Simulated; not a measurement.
# Ta2Te5Pd3: relaxation and properties, part 2 of 2

This session takes Ta2Te5Pd3 and sets out to relax cell and atoms and compute bands, density of states and charges.

DFT PBEsol, scalar-relativistic, plane waves, PAW. Earlier steps stand in the parts before.

**4. Electronic structure at the relaxed geometry**

Contents of input.yaml:

```yaml
crystal:
  lattice:
    - [14.1426414785, 0.0, 0.0]
    - [0.0, 3.6670869762, 0.0]
    - [0.0, 0.0, 18.5237582586]
  atoms:
    - { symbol: Ta, position: [0.7509550354, 0.25, 0.9159851148] }
    - { symbol: Ta, position: [0.2490449646, 0.75, 0.0840148852] }
    - { symbol: Ta, position: [0.2509550354, 0.25, 0.5840148852] }
    - { symbol: Ta, position: [0.7490449646, 0.75, 0.4159851148] }
    - { symbol: Ta, position: [0.7550439404, 0.25, 0.1676490751] }
    - { symbol: Ta, position: [0.2449560596, 0.75, 0.8323509249] }
    - { symbol: Ta, position: [0.2550439404, 0.25, 0.3323509249] }
    - { symbol: Ta, position: [0.7449560596, 0.75, 0.6676490751] }
    - { symbol: Te, position: [0.6067473385, 0.25, 0.7192030613] }
    - { symbol: Te, position: [0.3932526615, 0.75, 0.2807969387] }
    - { symbol: Te, position: [0.1067473385, 0.25, 0.7807969387] }
    - { symbol: Te, position: [0.8877043959, 0.75, 0.8619215363] }
    - { symbol: Te, position: [0.8932526615, 0.75, 0.2192030613] }
    - { symbol: Te, position: [0.6122956041, 0.25, 0.3619215363] }
    - { symbol: Te, position: [0.3877043959, 0.75, 0.6380784637] }
    - { symbol: Te, position: [0.1122956041, 0.25, 0.1380784637] }
    - { symbol: Te, position: [0.8954661563, 0.25, 0.6462345174] }
    - { symbol: Te, position: [0.1045338437, 0.75, 0.3537654826] }
    - { symbol: Te, position: [0.3954661563, 0.25, 0.8537654826] }
    - { symbol: Te, position: [0.6045338437, 0.75, 0.1462345174] }
    - { symbol: Te, position: [0.6357556711, 0.75, 0.540848537] }
    - { symbol: Te, position: [0.3642443289, 0.25, 0.459151463] }
    - { symbol: Te, position: [0.1357556711, 0.75, 0.959151463] }
    - { symbol: Te, position: [0.8642443289, 0.25, 0.040848537] }
    - { symbol: Te, position: [0.8993743363, 0.25, 0.4398591106] }
    - { symbol: Te, position: [0.1006256637, 0.75, 0.5601408894] }
    - { symbol: Te, position: [0.3993743363, 0.25, 0.0601408894] }
    - { symbol: Te, position: [0.6006256637, 0.75, 0.9398591106] }
    - { symbol: Pd, position: [0.8188545444, 0.25, 0.3109153319] }
    - { symbol: Pd, position: [0.8089175967, 0.25, 0.7727874348] }
    - { symbol: Pd, position: [0.1910824033, 0.75, 0.2272125652] }
    - { symbol: Pd, position: [0.3089175967, 0.25, 0.7272125652] }
    - { symbol: Pd, position: [0.6910824033, 0.75, 0.2727874348] }
    - { symbol: Pd, position: [0.1811454556, 0.75, 0.6890846681] }
    - { symbol: Pd, position: [0.3188545444, 0.25, 0.1890846681] }
    - { symbol: Pd, position: [0.6811454556, 0.75, 0.8109153319] }
    - { symbol: Pd, position: [0.7706985274, 0.25, 0.5417573985] }
    - { symbol: Pd, position: [0.2293014726, 0.75, 0.4582426015] }
    - { symbol: Pd, position: [0.2706985274, 0.25, 0.9582426015] }
    - { symbol: Pd, position: [0.7293014726, 0.75, 0.0417573985] }
basis:
  ecutwfc: 420
kpoints:
  mp_grid: { grid: [4, 10, 2] }
  band_path:
    path:
      - [[0.0, 0.0, 0.0], [0.5, 0.0, 0.0], [0.5, 0.5, 0.0], [0.0, 0.5, 0.0], [0.0, 0.0, 0.0], [0.0, 0.0, 0.5], [0.5, 0.0, 0.5], [0.5, 0.5, 0.5], [0.0, 0.5, 0.5], [0.0, 0.0, 0.5]]
      - [[0.5, 0.0, 0.0], [0.5, 0.0, 0.5]]
      - [[0.0, 0.5, 0.0], [0.0, 0.5, 0.5]]
      - [[0.5, 0.5, 0.0], [0.5, 0.5, 0.5]]
    npoints: 10
hamiltonian:
  xc: pbesol
scf:
  occupations: { method: gaussian, width: 0.1 }
  n_extra_bands: 100
output:
  forces: true
  stress: true
  eigenvalues: true
  populations: true
  dos: { projected: true, de: 0.02, nscf_kmesh: { grid: [6, 15, 3] } }
  bader: false
```

Run with:

```bash
$ dft run input.yaml --threads 8 --pin off --max-ram 22528MiB --backend cpu --events-out ev --progress --plain --runs-dir out
```

Log:

```text
Warning: RAYON_NUM_THREADS=8 ignored (pool sized by the plan → 8); use --threads N
scf.n_extra_bands = 100 over 320 filled bands (N_el = 640.0): the run solves 420 bands
Engine: dft, aarch64-unknown-linux-gnu
Pseudopotentials: kind: paw
Pseudopotential: Ta, paw, valence charge 13, recommended cutoff 420 eV (normal), Ta.paw
Pseudopotential: Te, paw, valence charge 16, recommended cutoff 420 eV (normal), Te.paw
Pseudopotential: Pd, paw, valence charge 18, recommended cutoff 420 eV (normal), Pd.paw
Functional definition: PBEsol
  exchange = pbesol_x
  correlation = pbesol_c
Crystal: 40 atoms, lattice volume = 960.685 Å³
Basis set: ecut = 420 eV, 18739 PW (Γ), exchange–correlation on 192×50×250 points (8 copies of the dense FFT grid, shifted against one another)
Bands: 420, of which v1, the nominal top of the filled ones, is band 320 counted from 1 (319 counted from 0)
Symmetry: 8 space group operations
Space group: Pnma (ITA 62), of the structure as read, at distance tolerance 9.9e-5 Å
k-points: 36 of 80
Non-local potential: Ta, projectors of the file, l = 0: 3, l = 1: 2, l = 2: 2, l = 3: 1
Non-local potential: Te, projectors of the file, l = 0: 2, l = 1: 2, l = 2: 2, l = 3: 2
Non-local potential: Pd, projectors of the file, l = 0: 2, l = 1: 2, l = 2: 2, l = 3: 1
PAW form: soft (Blöchl's): semilocal exchange-correlation on the pseudo side does not see the compensation charge
PAW frozen core: Ta, regenerated for the run's functional, and the local potential with it (the file was generated under x = pbe(κ = 0.804, μ = 0.2195149727645171), c = pbe(β = 0.06672455060314922))
PAW frozen core: Te, regenerated for the run's functional, and the local potential with it (the file was generated under x = pbe(κ = 0.804, μ = 0.2195149727645171), c = pbe(β = 0.06672455060314922))
PAW frozen core: Pd, regenerated for the run's functional, and the local potential with it (the file was generated under x = pbe(κ = 0.804, μ = 0.2195149727645171), c = pbe(β = 0.06672455060314922))
PAW one-centre angular grid: Ta, 590 points (default); XC on 64 Gauss nodes
PAW one-centre angular grid: Te, 590 points (default); XC on 64 Gauss nodes
PAW one-centre angular grid: Pd, 590 points (default); XC on 64 Gauss nodes
Initial density: superposition of atomic densities (neutral atoms: chi_scale 0, normalization atom), corrected by the library's trained network
Initial wavefunctions: pseudopotential atomic-orbital guess
Functional: x = pbesol(κ = 0.804, μ = 0.12345679012345678), c = pbesol(β = 0.046)
SCF iter   1: F=—  HF=-299379.179830 eV  |F-HF|=—  |Δ(HF+E_count)|=         —  Δρ=8.79e-3  dr2=1.03e0  ethr=1.77e-3  ⟨swp⟩=5.4  Hψ=55398  notcnv=0  defer=1312
preconditioner: auto → LDOS  [metal: Δε(μ)=0.019 eV  Ē_g=9.001 eV  σ=0.100 eV  W_gap=0.11  n_scr=278 (ndim 8)  ℏωp=20.0 eV  f_vac=0.054  D(μ)=7.95/eV (n_scr^D=30)  β→1.0]
SCF iter   2: F=—  HF=-299379.591289 eV  |F-HF|=—  |Δ(HF+E_count)|=   4.11e-1  Δρ=1.48e-2  dr2=3.76e0  ethr=1.61e-4  ⟨swp⟩=2.0  Hψ=29226  notcnv=0  defer=3282
SCF iter   3: F=—  HF=-299379.032497 eV  |F-HF|=—  |Δ(HF+E_count)|=   5.59e-1  Δρ=2.26e-3  dr2=1.11e-1  ethr=1.61e-4  ⟨swp⟩=2.1  Hψ=23679  notcnv=0  defer=3282
SCF iter   4: F=—  HF=-299379.015144 eV  |F-HF|=—  |Δ(HF+E_count)|=   1.74e-2  Δρ=6.64e-4  dr2=1.20e-2  ethr=1.74e-5  ⟨swp⟩=2.4  Hψ=22817  notcnv=0  defer=2045
SCF iter   5: F=—  HF=-299379.013104 eV  |F-HF|=—  |Δ(HF+E_count)|=   2.04e-3  Δρ=1.66e-4  dr2=5.07e-4  ethr=1.88e-6  ⟨swp⟩=2.0  Hψ=16321  notcnv=0  defer=2045
SCF iter   6: F=—  HF=-299379.013060 eV  |F-HF|=—  |Δ(HF+E_count)|=   4.43e-5  Δρ=5.54e-5  dr2=3.35e-5  ethr=7.92e-8  ⟨swp⟩=2.0  Hψ=16689  notcnv=0  defer=2045
SCF iter   7: F=—  HF=-299379.012178 eV  |F-HF|=—  |Δ(HF+E_count)|=   8.82e-4  Δρ=1.81e-5  dr2=3.13e-6  ethr=5.24e-9  ⟨swp⟩=2.0  Hψ=17233  notcnv=0  defer=1915
SCF iter   8: F=—  HF=-299379.012179 eV  |F-HF|=—  |Δ(HF+E_count)|=   3.88e-7  Δρ=7.10e-6  dr2=3.89e-7  ethr=4.89e-10  ⟨swp⟩=2.0  Hψ=21100  notcnv=0  defer=1915
SCF iter   9: F=-299379.012179 eV  HF=-299379.012179 eV  |F-HF|=3.02e-8  |Δ(HF+E_count)|=   1.05e-7  Δρ=2.47e-6  dr2=6.49e-8  ethr=1.56e-11  ⟨swp⟩=12.2  Hψ=78279  notcnv=0
SCF 1 converged in 9 iterations: F = -299379.012179 eV  dr2 = 6.49e-8
NSCF: frozen V_eff on 124 k-points
WARN: pass on a band path, mesh or list of k-points: the 124 k-points are solved 10 at a time at the most, because the 19.20 GiB of host memory that the pass is priced against does not hold them all with the solver's workspace as planned. The pass can take longer, above all where fewer k-points are solved at a time than the run has threads. As a rule a larger memory budget leaves room for more at once. The budget is what a run with no `--max-ram-frac` typed is planned for, 0.8 of the host's memory or its container's limit. More memory there lifts it, and so does a share over 0.88 that is typed (of such a share the budget is ten elevenths): it raises the run's memory maximum, which was set by `hard-limit-fraction`, `--max-ram-frac`'s share of the host's memory or its container's limit, at most the whole, as far as the next of its terms, where there is one: `probe`, the memory found free on the host or within its container's limit (plus what this process already holds); `override`, `--max-ram` where it is given. Any share over 0.8 that is typed lifts the line past which a step that moves the results is taken, a check withheld or the run refused, where the run's maximum is over that line (a solve whose refusal would end the run behind finished work has the maximum for that line already, as a rule); one under the present maximum lowers that maximum, and the budget with it
NSCF: frozen V_eff on 64 k-points
WARN: projection on atomic orbitals: k-points taken up at once cut from 8 to 5, because with 8 the step behind the band solve would hold 18.68 GiB, which leaves less of the 19.20 GiB that the run is held to free than the plan keeps spare. No result changes, only that step's time; the quickstart says how the count is chosen, under Runs that do not fit in memory. More memory leaves room for more at once. The budget is what a run with no `--max-ram-frac` typed is planned for, 0.8 of the host's memory or its container's limit. More memory there lifts it, and so does a share over 0.88 that is typed (of such a share the budget is ten elevenths): it raises the run's memory maximum, which was set by `hard-limit-fraction`, `--max-ram-frac`'s share of the host's memory or its container's limit, at most the whole, as far as the next of its terms, where there is one: `probe`, the memory found free on the host or within its container's limit (plus what this process already holds); `override`, `--max-ram` where it is given. Any share over 0.8 that is typed lifts the line past which a step that moves the results is taken, a check withheld or the run refused, where the run's maximum is over that line (a solve whose refusal would end the run behind finished work has the maximum for that line already, as a rule); one under the present maximum lowers that maximum, and the budget with it
SCF converged after 9 iterations
Free energy (F): -299379.012179 eV
Harris-Foulkes:  -299379.012179 eV  (|F-HF|=3.02e-8)
Internal energy: -299378.969852 eV  (E = F + TS)
E sigma→0 (E₀):  -299378.991015 eV
Entropy (-TS):   -0.042327 eV (-1.058 meV/atom)
Fermi energy:    12.895697 eV
--- Per-component energies (eV) ---
  E_band       = -8850.161960
  E_kinetic    = 12741.444535
  E_local      = -72642.639601  (includes V_loc(G=0)·N_el)
  E_nonlocal   = -3392.295753
  E_hartree    = 36606.391225
  E_xc         = -6231.595296
  E_vxc        = -6270.033413  (∫ρ·V_xc dr)
  E_paw        = -202103.202391  (= ΣΔE_a)
  E_vpaw       = -12499.417511  (= ΣTr[D̂ρ^β])
  E_aug_tail   = -0.000164  (compensation charges beyond the density's cutoff)
  E_ewald      = -64369.908173
  E_core_change = 12.835765  (= ΣΔE_core)
  E_smearing   = -0.042327  (= −TS)
  E_closure    = 0.000000  (closes the sum)
  Σ components = -299379.012179   (vs F -299379.012179, Δ=0.00e0)
--- Forces (eV/Å), atoms counted from 1 ---
  atom   1  Ta     0.00166794    -0.00000000    -0.00226892
  atom   2  Ta    -0.00166794     0.00000000     0.00226892
  atom   3  Ta     0.00166794     0.00000000     0.00226892
  atom   4  Ta    -0.00166794     0.00000000    -0.00226892
  atom   5  Ta     0.00188185     0.00000000     0.00453945
  atom   6  Ta    -0.00188185    -0.00000000    -0.00453945
  atom   7  Ta     0.00188185    -0.00000000    -0.00453945
  atom   8  Ta    -0.00188185     0.00000000     0.00453945
  atom   9  Te     0.00262393     0.00000000    -0.00014875
  atom  10  Te    -0.00262393    -0.00000000     0.00014875
  atom  11  Te     0.00262393     0.00000000     0.00014875
  atom  12  Te    -0.00194388    -0.00000000     0.00085836
  atom  13  Te    -0.00262393    -0.00000000    -0.00014875
  atom  14  Te     0.00194388     0.00000000     0.00085836
  atom  15  Te    -0.00194388    -0.00000000    -0.00085836
  atom  16  Te     0.00194388     0.00000000    -0.00085836
  atom  17  Te    -0.00046343    -0.00000000     0.00020293
  atom  18  Te     0.00046343     0.00000000    -0.00020293
  atom  19  Te    -0.00046343    -0.00000000    -0.00020293
  atom  20  Te     0.00046343     0.00000000     0.00020293
  atom  21  Te     0.00026215     0.00000000    -0.00020163
  atom  22  Te    -0.00026215     0.00000000     0.00020163
  atom  23  Te     0.00026215     0.00000000     0.00020163
  atom  24  Te    -0.00026215     0.00000000    -0.00020163
  atom  25  Te     0.00050890     0.00000000     0.00054710
  atom  26  Te    -0.00050890     0.00000000    -0.00054710
  atom  27  Te     0.00050890    -0.00000000    -0.00054710
  atom  28  Te    -0.00050890     0.00000000     0.00054710
  atom  29  Pd     0.00363874    -0.00000000     0.00092715
  atom  30  Pd     0.00478369    -0.00000000    -0.00301166
  atom  31  Pd    -0.00478369     0.00000000     0.00301166
  atom  32  Pd     0.00478369     0.00000000     0.00301166
  atom  33  Pd    -0.00478369     0.00000000    -0.00301166
  atom  34  Pd    -0.00363874     0.00000000    -0.00092715
  atom  35  Pd     0.00363874    -0.00000000    -0.00092715
  atom  36  Pd    -0.00363874     0.00000000     0.00092715
  atom  37  Pd    -0.00065687    -0.00000000     0.00058994
  atom  38  Pd     0.00065687     0.00000000    -0.00058994
  atom  39  Pd    -0.00065687    -0.00000000    -0.00058994
  atom  40  Pd     0.00065687     0.00000000     0.00058994
  max |Σ_I F_I| component: 1.84e-18 eV/Å
--- Stress (GPa, compression-positive) ---
       -0.001141      -0.000000       0.000000
       -0.000000       0.000290      -0.000000
        0.000000      -0.000000      -0.001203
  P = ⅓ Tr σ = -0.0007 GPa (-0.007 kbar)
--- Band table (eV; the first three rows and the last of 36) ---
[... 4 lines left out ...]
--- Löwdin populations: 40 sites ---
  site symbol       q [e]
     0     Ta     12.9194
     1     Ta     12.9194
     2     Ta     12.9194
     3     Ta     12.9194
     4     Ta     12.9172
     5     Ta     12.9172
     6     Ta     12.9172
     7     Ta     12.9172
     8     Te     16.2423
     9     Te     16.2423
    10     Te     16.2423
    11     Te     16.2445
    12     Te     16.2423
    13     Te     16.2445
    14     Te     16.2445
    15     Te     16.2445
    16     Te     16.1988
    17     Te     16.1988
    18     Te     16.1988
    19     Te     16.1988
    20     Te     16.1954
    21     Te     16.1954
    22     Te     16.1954
    23     Te     16.1954
    24     Te     16.2083
    25     Te     16.2083
    26     Te     16.2083
    27     Te     16.2083
    28     Pd     17.2848
    29     Pd     17.2694
    30     Pd     17.2694
    31     Pd     17.2694
    32     Pd     17.2694
    33     Pd     17.2848
    34     Pd     17.2848
    35     Pd     17.2848
    36     Pd     17.2997
    37     Pd     17.2997
    38     Pd     17.2997
    39     Pd     17.2997
  spilling = 0.007626 (of n_electrons = 640.000000)
```

Wall time 28 min (8 threads of Arm Neoverse V1, shared host); peak memory 17 GiB.

Per atom:

| atom | Löwdin electrons |
| --- | --- |
| Ta1 | 12.92 |
| Ta2 | 12.92 |
| Ta3 | 12.92 |
| Ta4 | 12.92 |
| Ta5 | 12.92 |
| Ta6 | 12.92 |
| Ta7 | 12.92 |
| Ta8 | 12.92 |
| Te9 | 16.24 |
| Te10 | 16.24 |
| Te11 | 16.24 |
| Te12 | 16.24 |
| Te13 | 16.24 |
| Te14 | 16.24 |
| Te15 | 16.24 |
| Te16 | 16.24 |
| Te17 | 16.20 |
| Te18 | 16.20 |
| Te19 | 16.20 |
| Te20 | 16.20 |
| Te21 | 16.20 |
| Te22 | 16.20 |
| Te23 | 16.20 |
| Te24 | 16.20 |
| Te25 | 16.21 |
| Te26 | 16.21 |
| Te27 | 16.21 |
| Te28 | 16.21 |
| Pd29 | 17.28 |
| Pd30 | 17.27 |
| Pd31 | 17.27 |
| Pd32 | 17.27 |
| Pd33 | 17.27 |
| Pd34 | 17.28 |
| Pd35 | 17.28 |
| Pd36 | 17.28 |
| Pd37 | 17.30 |
| Pd38 | 17.30 |
| Pd39 | 17.30 |
| Pd40 | 17.30 |

The Löwdin counts miss 4.88 of the 640 electrons, which the atomic orbitals do not span, so they are no charges.

bands.tsv at the labelled points (eV, zero at the Fermi level; the bands nearest the Fermi level):

| point | band 317 | band 318 | band 319 | band 320 | band 321 | band 322 | band 323 | band 324 |
| --- | --- | --- | --- | --- | --- | --- | --- | --- |
| Γ | -0.20 | -0.19 | -0.07 | -0.05 | 0.01 | 0.01 | 0.08 | 0.29 |
| X | -0.20 | -0.20 | -0.04 | -0.04 | 0.05 | 0.05 | 0.06 | 0.06 |
| S | -0.70 | -0.70 | -0.70 | -0.70 | 0.35 | 0.35 | 0.35 | 0.35 |
| Y | -0.82 | -0.82 | -0.64 | -0.64 | 0.31 | 0.31 | 0.40 | 0.40 |
| Γ | -0.20 | -0.19 | -0.07 | -0.05 | 0.01 | 0.01 | 0.08 | 0.29 |
| Z | -0.12 | -0.12 | -0.10 | -0.10 | -0.07 | -0.07 | 0.12 | 0.12 |
| U | -0.13 | -0.13 | -0.13 | -0.13 | -0.04 | -0.04 | 0.05 | 0.05 |
| R | -0.73 | -0.73 | -0.73 | -0.73 | 0.36 | 0.36 | 0.36 | 0.36 |
| T | -0.95 | -0.95 | -0.67 | -0.67 | 0.33 | 0.33 | 0.39 | 0.39 |
| Z | -0.12 | -0.12 | -0.10 | -0.10 | -0.07 | -0.07 | 0.12 | 0.12 |
| X | -0.20 | -0.20 | -0.04 | -0.04 | 0.05 | 0.05 | 0.06 | 0.06 |
| U | -0.13 | -0.13 | -0.13 | -0.13 | -0.04 | -0.04 | 0.05 | 0.05 |
| Y | -0.82 | -0.82 | -0.64 | -0.64 | 0.31 | 0.31 | 0.40 | 0.40 |
| T | -0.95 | -0.95 | -0.67 | -0.67 | 0.33 | 0.33 | 0.39 | 0.39 |
| S | -0.70 | -0.70 | -0.70 | -0.70 | 0.35 | 0.35 | 0.35 | 0.35 |
| R | -0.73 | -0.73 | -0.73 | -0.73 | 0.36 | 0.36 | 0.36 | 0.36 |

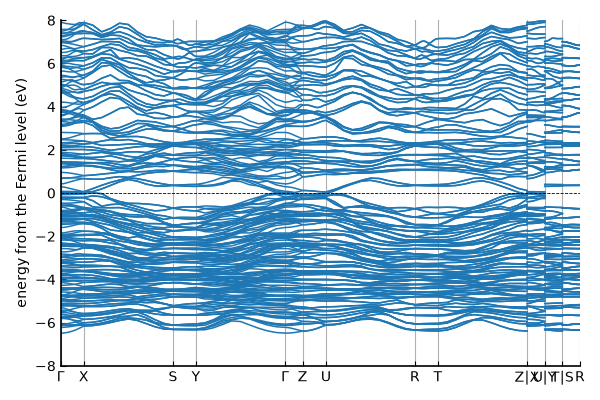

Bands along the path. Deeper bands lie below the window drawn.

Counts of states by energy window (eV from the Fermi level), total and by projection:

```
from  to  total  Ta 5d  Te 5p  Pd 4d
  -6  -5  33.58   3.66  14.73  11.68
  -5  -4  50.17   4.10  14.59  28.93
  -4  -3  50.00   3.66  15.23  28.67
  -3  -2  43.05   6.83  13.01  21.24
  -2  -1  37.20   7.98  14.76  12.67
  -1   0  20.07   4.23   9.61   5.22
   0   1  14.95   8.19   3.47   1.79
   1   2  31.97  16.81   8.28   3.58
   2   3  25.27  11.61   7.90   1.61
   3   4  16.50   4.28   4.64   0.36
   4   5  19.98   2.02   3.41   0.29
   5   6  20.89   1.04   1.90   0.19
```

A further 406 or so states lie below the table's range.

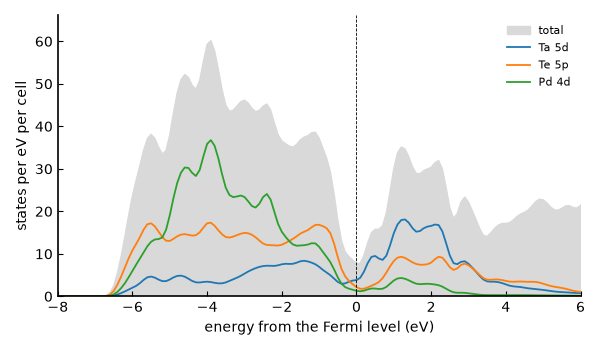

Total and projected density of states, smoothed over about 0.40 eV.

**5. Results**

What follows sums up all 2 parts. Changes of volume or cell count from the first structure of part 1.

| quantity | value |
| --- | --- |
| relaxed cell | a = 14.143 Å, b = 3.667 Å, c = 18.524 Å, α = 90.00°, β = 90.00°, γ = 90.00° |
| space group (0.01 Å) | Pnma (No. 62) |
| volume | 24.02 Å³/atom |
| formation energy (elements from runs with the same settings, not shown) | -0.42 eV/atom |
| gap | none (metal) |
| states at the Fermi level | 5.81 per eV per cell |

In words: Relaxation lowered the volume by 7.3 %. The shape changed too: the edges of the input's cell moved by -3.9, -2.5, -1.0 %. Bands cross the Fermi level: a metal at this level of theory. Of the projected weight within 0.25 eV of the Fermi level, the largest part is Ta 5d (50 %) and Te 5p (30 %). Spin-orbit coupling is left out, which matters for the bands of Ta, Te. Layers here are held mostly by dispersion, which this level lacks, so their spacing and the stiffness across them are unreliable there.
